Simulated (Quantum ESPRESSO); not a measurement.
# BaMn2Bi2: 7 runs along one coordinate

System: BaMn2Bi2 (5 atoms in the cell).
Method: Kohn-Sham DFT of a periodic cell, LDA, PseudoDojo 0.4.1 SR LDA standard, spin-polarised (Quantum ESPRESSO 7.5).

The 7 runs differ only in the geometry, by an even scaling of the cell at fixed fractional positions. The structure derives from a Materials Project entry.

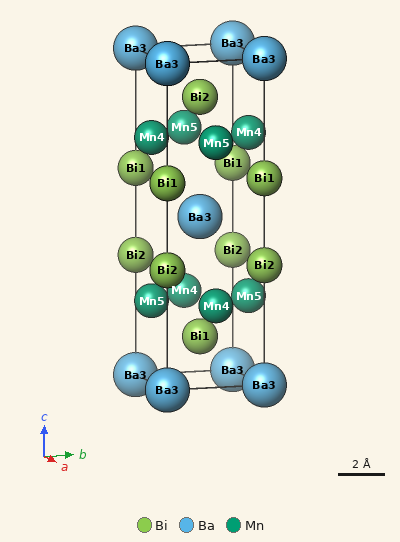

Figure 1. The structure of run 4 (spheres-only view of the cell 2 times as large as that of the calculation, set on its symmetry axes, seen slightly off an axis; atoms are numbered from 1 in the order of the input). An atom can appear more than once, as a periodic image.

**Input of run 4**
```
&CONTROL
  calculation = 'scf'
  prefix = 'pwscf'
  outdir = './tmp'
  pseudo_dir = './pseudo'
  tprnfor = .true.
  tstress = .true.
  disk_io = 'nowf'
/
&SYSTEM
  ibrav = 0
  nat = 5
  ntyp = 3
  ecutwfc = 96
  nbnd = 49
  occupations = 'smearing'
  smearing = 'fd'
  degauss = 0.00367493
  nspin = 2
  starting_magnetization(1) = 0
  starting_magnetization(2) = 0
  starting_magnetization(3) = 0.2667
/
&ELECTRONS
  conv_thr = 1d-09
  electron_maxstep = 120
  mixing_beta = 0.3
/
ATOMIC_SPECIES
Bi   208.9804 Bi.upf
Ba   137.3270 Ba.upf
Mn    54.9380 Mn.upf
CELL_PARAMETERS angstrom
  -2.2462852742    2.2462852742    7.2781801451
   2.2462852742   -2.2462852742    7.2781801451
   2.2462852742    2.2462852742   -7.2781801451
ATOMIC_POSITIONS crystal
Bi     0.6332120000    0.6332120000    0.0000000000
Bi     0.3667880000    0.3667880000    0.0000000000
Ba     0.0000000000    0.0000000000    0.0000000000
Mn     0.7500000000    0.2500000000    0.5000000000
Mn     0.2500000000    0.7500000000    0.5000000000
K_POINTS automatic
3 3 3 0 0 0
```

Command:
```bash
OMP_NUM_THREADS=1 mpirun -n 2 pw.x -nk 2 -in pw.in > pw.out
```

Run 2 differs from it as follows:
```diff
-  -2.2462852742    2.2462852742    7.2781801451
-   2.2462852742   -2.2462852742    7.2781801451
-   2.2462852742    2.2462852742   -7.2781801451
+  -2.2159263462    2.2159263462    7.1798143012
+   2.2159263462   -2.2159263462    7.1798143012
+   2.2159263462    2.2159263462   -7.1798143012
```

**Results, with one run withheld**

| run | volume per atom (Å³) | free energy per atom, from the lowest run given (meV) | pressure (GPa) |
| --- | --- | --- | --- |
| 1 | 27.617 | 0.00 | −3.11 |
| 2 | 28.204 | ? | ? |
| 3 | 28.792 | 28.14 | −4.56 |
| 4 | 29.379 | 45.99 | −5.17 |
| 5 | 29.967 | 65.91 | −5.69 |
| 6 | 30.555 | 87.56 | −6.11 |
| 7 | 31.142 | 110.55 | −6.43 |

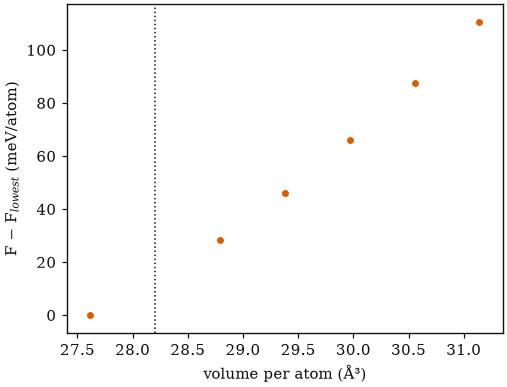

Figure 2. Free energy per atom of the runs given; the dotted line marks run 2.

Estimate the energy of run 2 from the others.

A cubic polynomial in V^(−2/3) (the Birch–Murnaghan form), fitted to the 6 runs given, misses them by at most 0.01 meV per atom. With x = V^(−2/3) − 0.10465 Å⁻², it reads F = 51.22 − 14043 x + 6.69e+05 x² + 6.995e+06 x³ (meV per atom). At run 2 it gives 12.64 meV per atom, and the run itself gives 12.72. The slope of the fit gives a pressure −dF/dV of −3.86 GPa there, and the run prints −3.85 GPa. The fit has no minimum inside this range.

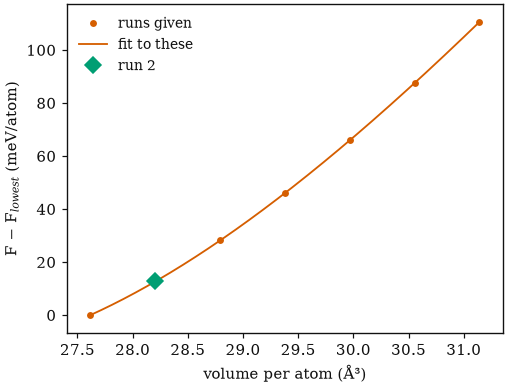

Figure 3. The fit and the withheld run.

**Some lines of the output (run 2)**
```
[...]
     total energy              =    -819.20780421 Ry
     total energy              =    -819.20815257 Ry
     total energy              =    -819.20823914 Ry
     total energy              =    -819.20824902 Ry
     total energy              =    -819.20825504 Ry
     total energy              =    -819.20825656 Ry
     total energy              =    -819.20825695 Ry
     total energy              =    -819.20825699 Ry
     total energy              =    -819.20825700 Ry
     the Fermi energy is    10.6612 ev
!    total energy              =    -819.20825700 Ry
     The total energy is F=E-TS. E is the sum of the following terms:
     Computing stress (Cartesian axis) and pressure
          total   stress  (Ry/bohr**3)                   (kbar)     P=      -38.53
```

Notes: Points of doubt noted for this run: coarse mesh. Spin–orbit coupling is left out, which matters for Bi. The k-point mesh is coarse for a cell of this size, so the results may not be converged.

Timing: 7 timed runs behind this (LDA single point; inputs of 5 atoms) took 3.7 to 3.8 min of wall time each (median 3.7 min), on 2 MPI ranks of Arm Neoverse V2. The hosts were shared with other jobs, which can slow a run.
